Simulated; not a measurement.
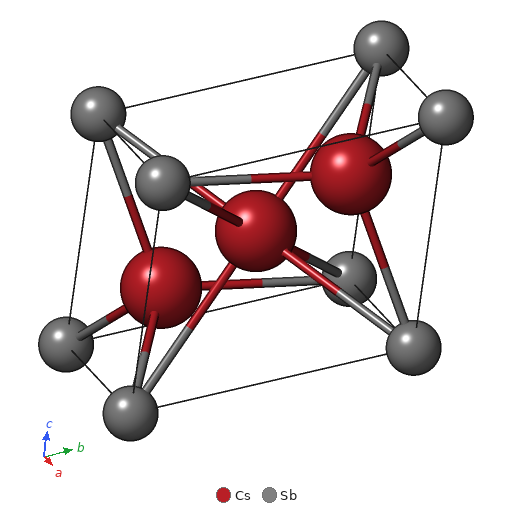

System: Cs₃Sb, space group Fm-3m (No. 225). The picture shows the cell.

Structure:
```yaml
crystal:
  lattice:
    - [0.00000, 4.60726, 4.60726]
    - [4.60726, 0.00000, 4.60726]
    - [4.60726, 4.60726, 0.00000]
  atoms:
    - { symbol: Cs, position: [0.75000, 0.75000, 0.75000] }
    - { symbol: Cs, position: [0.25000, 0.25000, 0.25000] }
    - { symbol: Cs, position: [0.50000, 0.50000, 0.50000] }
    - { symbol: Sb, position: [0.00000, 0.00000, 0.00000] }
```

Calculation: Born effective charges by linear response at the zone centre, in units of the proton charge, Cartesian axes of the given cell; DFT, PBE, plane waves, PAW. Level: PBE, no spin polarisation.

periodic directions 3; potentials PAW; wave cutoff 420 eV; k mesh 4×4×4.

Predict the mean Born effective charge of each atom. The cases: Cs 1; Cs 2; Cs 3; Sb.

The largest in size is that of Sb, −3.21 e, and the charges add up to 0.00 e. The charges are isotropic.

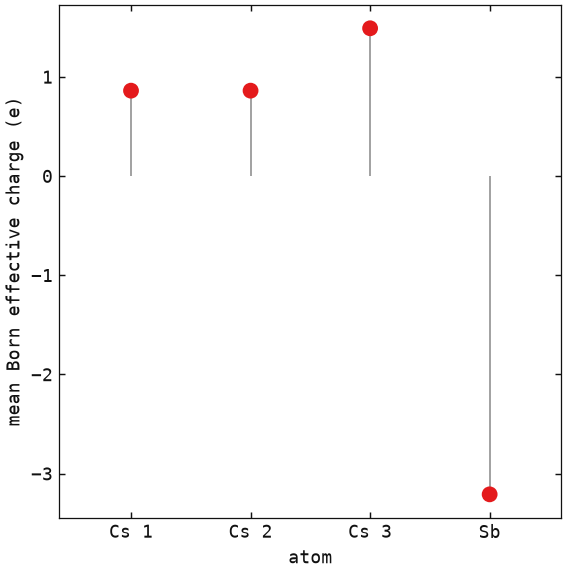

The run behind this (4 atoms in its input) needed 41 s (wall time) on 2 threads of Intel Xeon Platinum 8488C (Sapphire Rapids). The command was `dft run input.yaml --threads 2 --pin off --max-ram 2211MiB --backend cpu --events-out ev --progress --plain --runs-dir out`. The host was shared, so the time is rough. The program was a development build.
